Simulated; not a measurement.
# GaAs: thermal expansion from first principles

GaAs in the cubic space group F4̄3m; a = 5.666 Å. Computed with r²SCAN phonons from the program in the quasi-harmonic approximation.

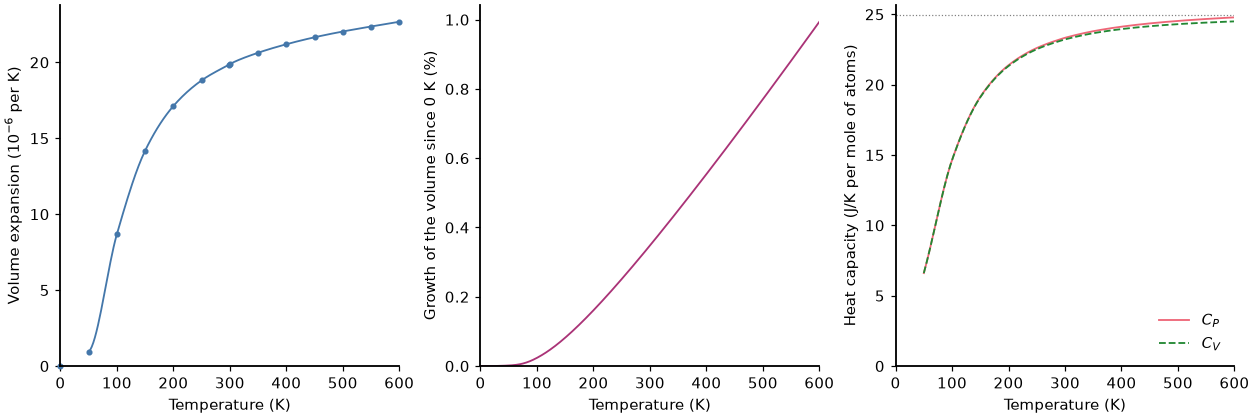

At 300 K the volume grows by 19.9 × 10⁻⁶ per kelvin, which is 6.6 × 10⁻⁶ for a length. From 0 to 600 K the volume grows by 0.99 % in all. At 600 K the heat capacity at constant pressure exceeds that at constant volume by 0.3 J/K per mole of atoms. The quasi-harmonic approximation behind this lets the phonons depend on the volume and on nothing else, which fails near melting.

Measured cost: 39 min on 8 threads of Arm Neoverse V2, shared host (DFPT phonons and thermal expansion, r2SCAN, GaAs, 2 atoms, k-mesh 8×8×8, cutoff 580 eV, q-mesh 4×4×4).
